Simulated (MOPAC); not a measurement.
# PM6-ORG run of C3H6O2 (1,3-dioxolane)

Aim: the adiabatic ionisation energy of C3H6O2 (1,3-dioxolane) at PM6-ORG, from 2 runs. 

Program for the calculation: MOPAC 23.2.5.

2 further runs of the same task are left out: 2 set aside as unsound or not needed.

**Measured values to compare with.**

CRC Handbook of Chemistry and Physics quotes, for the gas at 298.15 K: heat of formation -71.2 kcal/mol.

The runs below are set against these values where they give the same quantity.

## (1) Starting point

C3H6O2: 11 atoms, total charge 0, spin state singlet. As SMILES, `C1COCO1`. All atoms were displaced at random from a relaxed shape. The run starts from this shape.

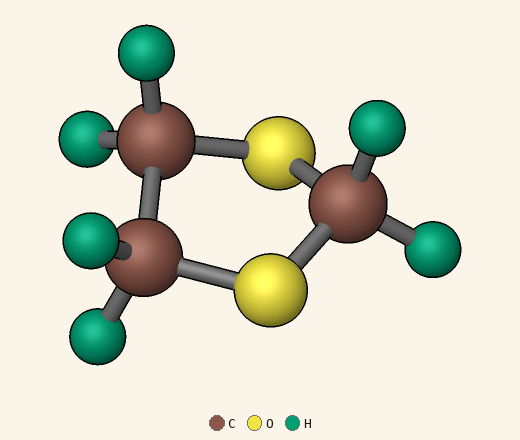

Viewed from a chosen angle; carbon brown, oxygen yellow, hydrogen teal.

## (2) A structure relaxation at PM6-ORG

job.mop reads:

```
PM6-ORG DISP CYCLES=300 GRADIENTS PRECISE GNORM=0.05 AUX(PRECISION=6) T=10M THREADS=1
optimise of C3H6O2

C 0.019533 1 0.989328 1 -0.447620 1
C -0.003526 1 -0.440536 1 -0.937006 1
O -0.598501 1 -1.135672 1 0.128839 1
C -0.061777 1 -0.478209 1 1.255930 1
O -0.007489 1 0.867843 1 0.963318 1
H 0.909306 1 1.544095 1 -0.750667 1
H -0.854187 1 1.559192 1 -0.781663 1
H -0.622659 1 -0.576312 1 -1.832832 1
H 1.034122 1 -0.794818 1 -1.137540 1
H 0.927464 1 -0.870662 1 1.483688 1
H -0.724479 1 -0.677057 1 2.102509 1
```

Command:

```sh
$ mopac job.mop
```

job.out:

```text
MOPAC v23.2.5
PM6-ORG CALCULATION RESULTS
[...]
 *  GNORM      - EXIT WHEN GRADIENT NORM DROPS BELOW 0.050
[...]
           Empirical Formula: C3 H6 O2  =    11 atoms
      MOLECULAR POINT GROUP   :   C1
[...]
 CYCLE:     1 TIME:   0.008 TIME LEFT: 10.00M  GRAD.:    84.914 HEAT: -71.81022
[...]
 CYCLE:    38 TIME:   0.008 TIME LEFT: 10.00M  GRAD.:     0.047 HEAT: -77.60595
[...]
     SCF FIELD WAS ACHIEVED
[...]
                              SUM =        -77.60595 KCAL/MOL = FINAL HEAT OF FORMATION
          TOTAL ENERGY            =      -1040.45340 EV
          ELECTRONIC ENERGY       =      -3642.96514 EV
          CORE-CORE REPULSION     =       2602.51174 EV
          COSMO AREA              =        103.96 SQUARE ANGSTROMS
          COSMO VOLUME            =         88.72 CUBIC ANGSTROMS
          GRADIENT NORM           =          0.04711          =       0.01420 PER ATOM
          IONIZATION POTENTIAL    =         10.681128 EV
          HOMO LUMO ENERGIES (EV) =        -10.681  1.778
          NO. OF FILLED LEVELS    =         15
          MOLECULAR WEIGHT        =         74.0792         POINT GROUP:  Cs
[...]
                             CARTESIAN COORDINATES
   1    C        0.047814968     1.016837280    -0.450849491
   2    C       -0.101552517    -0.423848815    -1.006194454
   3    O       -0.239372267    -1.261307877     0.135800220
   4    C       -0.162283514    -0.476698002     1.316037000
   5    O        0.061479494     0.880193788     0.965303284
   6    H        0.997529560     1.497347639    -0.751946879
   7    H       -0.799869245     1.671196171    -0.729000091
   8    H       -1.004349152    -0.549983136    -1.632808538
   9    H        0.788300227    -0.758874989    -1.571735284
  10    H        0.702297318    -0.828395777     1.920638454
  11    H       -1.132254215    -0.553285207     1.855200881
           Empirical Formula: C3 H6 O2  =    11 atoms
[...]
              NET ATOMIC CHARGES AND DIPOLE CONTRIBUTIONS
  ATOM NO.   TYPE          CHARGE      No. of ELECS.   s-Pop       p-Pop
    1          C           0.190782        3.8092     1.02373     2.78549
    2          C           0.191002        3.8090     1.02369     2.78531
    3          O          -0.583083        6.5831     1.91612     4.66696
    4          C           0.538425        3.4616     1.01765     2.44392
    5          O          -0.582742        6.5827     1.91613     4.66661
    6          H           0.048626        0.9514     0.95137
    7          H           0.045652        0.9543     0.95435
    8          H           0.047170        0.9528     0.95283
    9          H           0.047029        0.9530     0.95297
   10          H           0.030026        0.9700     0.96997
   11          H           0.027114        0.9729     0.97289
 DIPOLE           X         Y         Z       TOTAL
 POINT-CHG.    -0.009     0.608    -1.557     1.671
 HYBRID        -0.002    -0.060     0.157     0.168
 SUM           -0.011     0.547    -1.400     1.503
[...]
 * JOB ENDED NORMALLY *
[...]
```

Wall time 0.16 s (1 thread of Arm Neoverse N1, shared host).

The path in brief:

```csv
step,energy from the first frame kept (eV),largest force (eV/Å)
0,0.0000,2.0433
2,-0.0825,1.6688
4,-0.1557,0.5870
6,-0.1721,0.3745
8,-0.1815,0.3620
10,-0.1980,0.2260
12,-0.2187,0.3445
14,-0.2401,0.2271
16,-0.2471,0.0834
18,-0.2496,0.0608
20,-0.2504,0.0428
22,-0.2509,0.0240
24,-0.2512,0.0136
26,-0.2512,0.0084
28,-0.2513,0.0067
30,-0.2513,0.0046
32,-0.2513,0.0540
34,-0.2513,0.0039
36,-0.2513,0.0059
37,-0.2513,0.0011
```

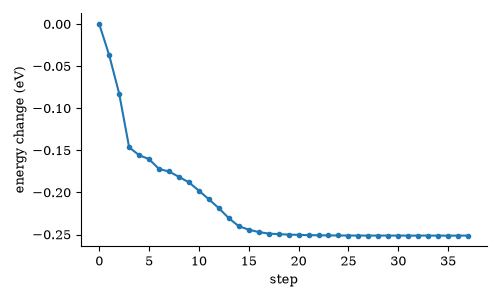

Energy along the run.

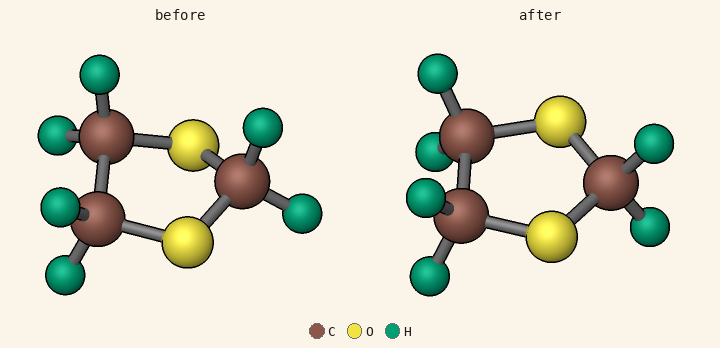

Before and after, at one scale.

After the run. Bond lengths: C1–C2 1.551 Å, C2–O3 1.423 Å, O3–C4 1.419 Å, C1–O5 1.423 Å, C4–O5 1.419 Å, C1–H6 1.106 Å, C1–H7 1.106 Å, C2–H8 1.106 Å, C2–H9 1.106 Å, C4–H10 1.112 Å, C4–H11 1.112 Å. Some angles: C1–C2–O3 105.6°, C2–C1–O5 105.5°, C2–O3–C4 109.7°, O3–C4–O5 109.4°, C1–O5–C4 109.7°, C1–C2–H8 112.8°, C1–C2–H9 112.8°, O3–C2–H8 108.0°, O3–C2–H9 108.1°, C2–C1–H6 112.9°.

## (3) The doublet cation: a structure relaxation at PM6-ORG

job.mop reads:

```
pm6-org charge=1 cycles=300 uhf doublet disp gnorm=0.05 aux(precision=6) threads=1
PM6-ORG optimise

C 0.047815 1 1.016837 1 -0.450849 1
C -0.101553 1 -0.423849 1 -1.006194 1
O -0.239372 1 -1.261308 1 0.135800 1
C -0.162284 1 -0.476698 1 1.316037 1
O 0.061479 1 0.880194 1 0.965303 1
H 0.997530 1 1.497348 1 -0.751947 1
H -0.799869 1 1.671196 1 -0.729000 1
H -1.004349 1 -0.549983 1 -1.632809 1
H 0.788300 1 -0.758875 1 -1.571735 1
H 0.702297 1 -0.828396 1 1.920638 1
H -1.132254 1 -0.553285 1 1.855201 1
```

Command:

```sh
$ mopac job.mop
```

job.out (excerpt; [...] marks lines left out):

```text
MOPAC v23.2.5
PM6-ORG CALCULATION RESULTS
[...]
 *  GNORM      - EXIT WHEN GRADIENT NORM DROPS BELOW 0.050
[...]
           Empirical Formula: C3 H6 O2  =    11 atoms
      MOLECULAR POINT GROUP   :   Cs
[...]
 CYCLE:     1 TIME:   0.031 TIME LEFT:  2.00D  GRAD.:    65.317 HEAT:  160.1492
[...]
 CYCLE:    43 TIME:   0.008 TIME LEFT:  2.00D  GRAD.:     0.047 HEAT:  156.0505
[...]
     SCF FIELD WAS ACHIEVED
[...]
                              SUM =        156.05047 KCAL/MOL = FINAL HEAT OF FORMATION
          TOTAL ENERGY            =      -1030.37717 EV
          ELECTRONIC ENERGY       =      -3639.48766 EV
          CORE-CORE REPULSION     =       2609.11048 EV
          COSMO AREA              =        103.68 SQUARE ANGSTROMS
          COSMO VOLUME            =         88.09 CUBIC ANGSTROMS
          GRADIENT NORM           =          0.04664          =       0.01406 PER ATOM
          IONIZATION POTENTIAL    =         16.751301 EV
          ALPHA SOMO LUMO (EV)    =        -17.691 -5.195
          BETA  SOMO LUMO (EV)    =        -16.751 -9.264
          NO. OF ALPHA ELECTRONS  =         15
          NO. OF BETA  ELECTRONS  =         14
          MOLECULAR WEIGHT        =         74.0792         POINT GROUP:  C2v
[...]
                             CARTESIAN COORDINATES
[...]
              NET ATOMIC CHARGES AND DIPOLE CONTRIBUTIONS
  ATOM NO.   TYPE          CHARGE      No. of ELECS.   s-Pop       p-Pop
    1          C           0.153812        3.8462     1.05329     2.79290
    2          C           0.153681        3.8463     1.05324     2.79308
    3          O          -0.308674        6.3087     1.90741     4.40127
    4          C           0.428619        3.5714     1.03028     2.54110
    5          O          -0.308726        6.3087     1.90739     4.40134
    6          H           0.115375        0.8846     0.88463
    7          H           0.115269        0.8847     0.88473
    8          H           0.115321        0.8847     0.88468
    9          H           0.115298        0.8847     0.88470
   10          H           0.210026        0.7900     0.78997
   11          H           0.210000        0.7900     0.79000
 DIPOLE           X         Y         Z       TOTAL
 POINT-CHG.    -0.025    -0.147     0.390     0.418
 HYBRID        -0.029    -0.171     0.452     0.484
 SUM           -0.054    -0.319     0.842     0.902
[...]
 * JOB ENDED NORMALLY *
[...]
```

It took 0.2 s on 1 thread of Arm Neoverse N1, shared host.

Steps, from the record of the run:

```csv
step,energy from the first frame kept (eV),largest force (eV/Å)
0,0.0000,1.9128
2,-0.0077,2.6530
4,-0.0912,1.5277
6,-0.1400,0.3214
8,-0.1476,0.4541
10,-0.1674,0.2536
12,-0.1752,0.0899
14,-0.1766,0.0887
16,-0.1769,0.0214
18,-0.1771,0.0223
20,-0.1772,0.0255
22,-0.1775,0.0346
24,-0.1777,0.0115
26,-0.1776,0.0108
28,-0.1777,0.0043
30,-0.1777,0.0038
32,-0.1777,0.0061
34,-0.1777,0.0053
36,-0.1777,0.0033
38,-0.1777,0.0033
40,-0.1777,0.0023
42,-0.1777,0.0012
```

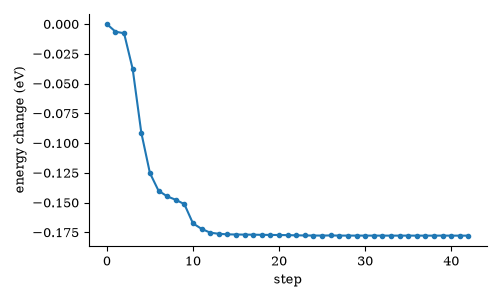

Energy along the run.

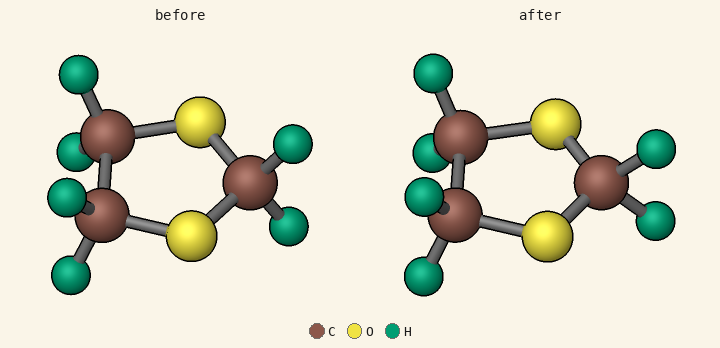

Before and after, at one scale.

After the run. Bond lengths: C1–C2 1.548 Å, C2–O3 1.454 Å, O3–C4 1.351 Å, C1–O5 1.454 Å, C4–O5 1.351 Å, C1–H6 1.113 Å, C1–H7 1.113 Å, C2–H8 1.113 Å, C2–H9 1.113 Å, C4–H10 1.162 Å, C4–H11 1.162 Å. Some angles: C1–C2–O3 103.9°, C2–C1–O5 103.8°, C2–O3–C4 110.0°, O3–C4–O5 112.4°, C1–O5–C4 110.0°, C1–C2–H8 114.3°, C1–C2–H9 114.3°, O3–C2–H8 106.8°, O3–C2–H9 106.8°, C2–C1–H6 114.3°.

## (4) Outcome

Level: PM6-ORG.

| quantity | value |
| --- | --- |
| run 1, PM6-ORG: total energy at the end | -38.23596 Eh |
| run 1, PM6-ORG: dipole moment | 1.50 D |
| run 1, PM6-ORG: HOMO energy | -10.68 eV |
| run 1, PM6-ORG: LUMO energy | 1.78 eV |
| run 1, PM6-ORG: HOMO–LUMO gap | 12.46 eV |
| run 1, PM6-ORG: dispersion energy | -69.09 kJ/mol |
| run 1, PM6-ORG: heat of formation | -77.6 kcal/mol |
| doublet cation: total energy at the end | -37.86566 Eh |
| doublet cation: HOMO energy (over α and β) | -16.75 eV |
| doublet cation: LUMO energy (over α and β) | -9.26 eV |
| doublet cation: dispersion energy | -69.74 kJ/mol |
| doublet cation: heat of formation | 156.1 kcal/mol |
| doublet cation: ⟨S²⟩ | 0.760 |
| adiabatic ionisation energy (to the doublet cation, no zero-point term) | 10.132 eV |

**Reading.** The adiabatic ionisation energy (to the doublet cation, no zero-point term) is 10.13 eV (234 kcal/mol). The optimisation (run 1, PM6-ORG) took 37 steps and changed the energy by -0.251 eV. The measured heat of formation at 298 K is -71.2 kcal/mol (CRC Handbook of Chemistry and Physics); the method is off by -6.4 kcal/mol. The optimisation (doublet cation) took 42 steps and changed the energy by -0.178 eV.
